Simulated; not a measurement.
# Site preference of a vacancy of Ge in amorphous Si0.7Ge0.3 (77 atoms): runs compared

Aim: make a vacancy of Ge at several sites of amorphous Si0.7Ge0.3 (77 atoms), relax each, and compare their energies.

Computed with an electronic-structure code: Kohn-Sham DFT, PBE, PAW (set soft_2), plane waves.

**1. The cell as built**

The cell holds 77 atoms: 54 Si and 23 Ge. Its edges and angles: a = 11.826 Å, b = 11.826 Å, c = 11.826 Å, α = 90.0°, β = 90.0°, γ = 90.0°. 77 atoms (54 Si, 23 Ge) placed at random at 3.2 g/cm³, melted at 3500 K for 10 ps at fixed volume with the Tersoff potential (Tersoff, Phys. Rev. B 39, 5566 (1989)). Quenched from 3500 K to 500 K at 20 K/ps and fixed volume, annealed at 1200 K for 50 ps, held 5 ps, then minimised at fixed cell.

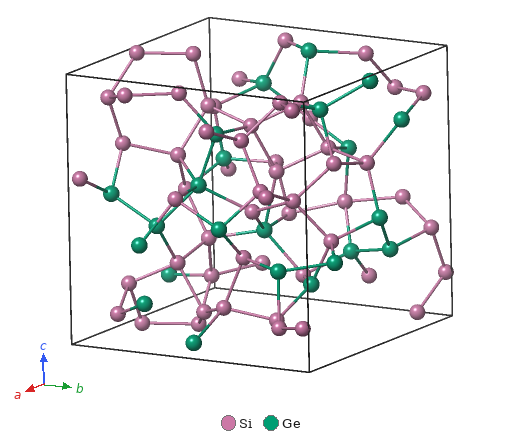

The cell as built. Some periodic images of atoms are drawn too.

Limits known from the start: The quench rate of 20 K/ps is orders of magnitude faster than experiment, which tends to freeze in extra defects. The starting topology of bonds comes from the classical model, and needn't be the one that DFT or experiment would give. The Brillouin zone is sampled at Γ only, in a cell whose shortest periodic width is 12 Å.

**2. The reference run**

The reference is a single point at the end of the relaxation.

Every defect cell starts from the geometry of this run and is relaxed in the fixed cell.

Its input, with most atom lines left out:

```yaml
crystal:
  lattice:
    - [11.8258, 0.0, 0.0]
    - [0.0, 11.8258, 0.0]
    - [0.0, 0.0, 11.8258]
  atoms:
    - { symbol: Si, position: [0.03821, 0.45298, 0.71086] }
    - { symbol: Si, position: [0.85195, 0.86649, 0.92146] }
    - { symbol: Si, position: [0.66441, 0.3545, 0.07474] }
    - { symbol: Si, position: [0.55544, 0.19656, 0.639] }
    - { symbol: Si, position: [0.70435, 0.73336, 0.89969] }
    - { symbol: Si, position: [0.76149, 0.5167, 0.14492] }
    - { symbol: Si, position: [0.96348, 0.04239, 0.60939] }
    [... atom lines 8 to 77 left out ...]
kpoints:
  mp_grid: { grid: [1, 1, 1] }
hamiltonian:
  xc: pbe
scf:
  occupations: { method: gaussian, width: 0.05 }
output:
  forces: true
  stress: true
  populations: intrinsic
  dos:
    method: { smearing: { sigma: 0.08 } }
    de: 0.1
    projected: { site_lists: { Ge: [Ge], Si: [Si] } }
  eigenvalues: true
  write_density: true
  write_potential: true
  volumetric_format: npy
  elf: true
```

- free energy per atom: -1728.5428 eV/atom
- r.m.s. force component: 0.0095 eV/Å
- pressure: 0.2615 GPa

Filled and empty levels are parted by 0.248 eV (at Γ alone); a semilocal functional tends to put such gaps too low. In a disordered cell it changes from sample to sample, and tail or defect levels can set it.

**3. The runs**

Each row is one run, on 4 threads of Arm Neoverse V1, shared host. The free energy is the program's total, comparable only between runs with the same functional, potentials and atoms.

| run | atoms | outcome | ionic steps, all passes | free energy (eV) | time | host memory (GiB) |
| --- | --- | --- | --- | --- | --- | --- |
| Single point at the start | 77 | converged | - | -133095.097 | 17 s | 1.9 |
| Relaxation | 77 | converged | 15 | -133097.795 | 2.7 min | 1.9 |
| Single point at the relaxed geometry | 77 | converged | - | -133097.795 | 27 s | 1.9 |
| Vacancy of Ge, site Ge67 | 76 | converged | 12 | -128802.636 | 3.4 min | 2.0 |
| Vacancy of Ge, site Ge65 | 76 | converged | 26 | -128803.261 | 6.8 min | 2.0 |
| Vacancy of Ge, site Ge72 | 76 | converged | 31 | -128803.353 | 8.5 min | 2.0 |
| Vacancy of Ge, site Ge69 | 76 | converged | 11 | -128802.411 | 3.1 min | 1.9 |
| Vacancy of Ge, site Ge61 | 76 | converged | 34 | -128804.004 | 9.5 min | 2.0 |
| Vacancy of Ge, site Ge77 | 76 | converged | 16 | -128803.773 | 4.2 min | 1.9 |

The surroundings of site Ge61, the cheapest one, after relaxation: 15 atoms, nearest first, with positions taken from that point. Atoms keep their numbers of the cell before the removal, where the removed atom was number 61.

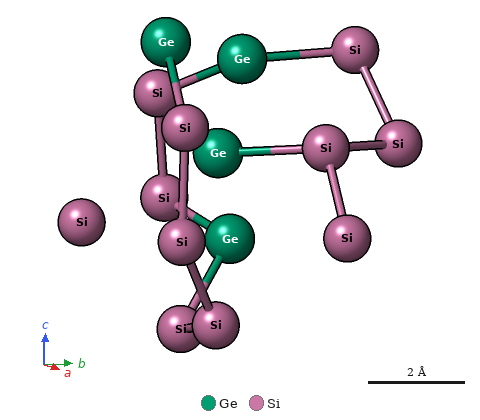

The atoms of the table, within 4.0 Å (arrows a, b, c point along x, y, z); some may hide others.

| atom | x | y | z | distance (Å) | bonds |
| --- | --- | --- | --- | --- | --- |
| Ge69 | 0.08 | -0.56 | 0.35 | 0.66 | 3 |
| Ge73 | -1.40 | 0.47 | -1.71 | 2.26 | 4 |
| Si15 | 1.91 | 1.08 | 0.66 | 2.30 | 4 |
| Ge75 | -1.35 | 0.59 | 2.12 | 2.58 | 4 |
| Si16 | 0.89 | 3.24 | 0.56 | 3.41 | 4 |
| Si30 | -3.34 | -0.42 | 1.14 | 3.56 | 4 |
| Si19 | -0.56 | -0.99 | -3.47 | 3.65 | 4 |
| Ge57 | 0.78 | -2.18 | 2.85 | 3.67 | 3 |
| Si46 | 1.75 | -1.26 | -3.06 | 3.75 | 4 |
| Si5 | 2.59 | -2.50 | -1.14 | 3.77 | 5 |
| Si44 | 3.59 | 0.87 | -1.02 | 3.83 | 4 |
| Si32 | 0.14 | -3.70 | -1.03 | 3.84 | 4 |
| Si52 | -0.86 | 2.98 | 2.31 | 3.87 | 4 |
| Si18 | -3.71 | -0.01 | -1.14 | 3.88 | 4 |
| Si37 | 2.74 | -2.58 | 1.30 | 3.98 | 4 |

The column of bonds counts only the pairs Si-Si within 2.93 Å, Si-Ge within 2.83 Å, Ge-Ge within 2.88 Å; other neighbours, such as metal atoms beside each other in a compound, aren't counted, and periodic images can show an atom twice.

**4. The sites compared**

All these cells hold the same atoms, so their energies can be compared with no chemical potential.

| site | neighbours | mean distance (Å) | atoms within 6 Å | energy over the best site (eV) | before relaxation (eV) | gain on relaxing (eV) |
| --- | --- | --- | --- | --- | --- | --- |
| Ge61 | SiGe3 | 2.49 | 40 | 0.00 | 1.54 | 3.74 |
| Ge77 | Si3Ge | 2.47 | 39 | 0.23 | 0.83 | 2.81 |
| Ge72 | Si3Ge | 2.44 | 45 | 0.65 | 1.73 | 3.28 |
| Ge65 | Si3Ge2 | 2.58 | 42 | 0.74 | 1.62 | 3.08 |
| Ge67 | Si2Ge | 2.55 | 43 | 1.37 | 0.00 | 0.84 |
| Ge69 | Si3Ge | 2.40 | 42 | 1.59 | 1.74 | 2.35 |

Neighbours are those of the relaxed host within 2.88 Å (Si-Ge), 2.77 Å (Ge-Ge); other pairs aren't counted.

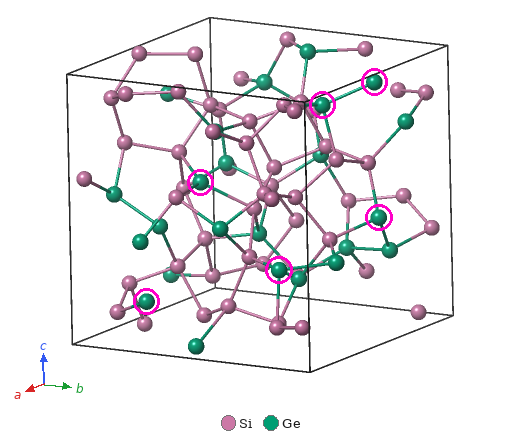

The relaxed cell with the tried sites ringed. Bonds to atoms that aren't drawn are left out. Some periodic images of atoms are drawn too.

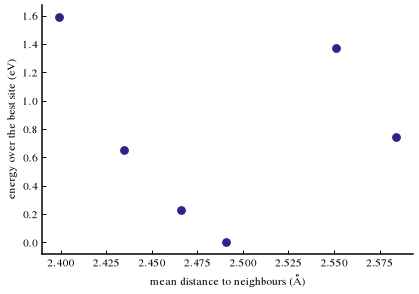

Site energy against the site's surroundings.

**5. Outcome**

The cheapest site is Ge61 (4 neighbours, SiGe3); the dearest, Ge69 (4 neighbours, Si3Ge), costs 1.6 eV more. By coordination the energies over the best site are 1.37 eV with 3 neighbours, 0.00 to 1.59 eV with 4 neighbours and 0.74 eV with 5 neighbours. The chemistry differs between sites, which can decide the order more than coordination does: at Ge61 Ge moved to within 0.7 Å of the empty place; at Ge72 Ge moved to within 0.7 Å of the empty place. At Ge61 (largest move 2.2 Å) and Ge72 (largest move 2.0 Å) other atoms changed place, so the end state is more than the plain defect. Relaxation changes the order: the best site before relaxing was Ge67.

**Limits.** Defects are neutral and interact with their images. The defect cells ran without spin polarisation, so cut bonds can't carry moments. In a disordered cell the relaxation can also rearrange atoms far from the site. Only 6 of the 23 Ge sites were tried; unless symmetry makes the others alike to these, a cheaper one may exist.

The DFT runs together took 39 min of wall time.

[Logs are printed without paths, hosts, clocks, repeated set-up lines and the standing remarks that a program may print on its own settings, such as how far it seeks lower states.]

[Hosts, paths, dates, database ids (printed as entryN), source tags and the programs' standing remarks are cut or masked in the printed files.]
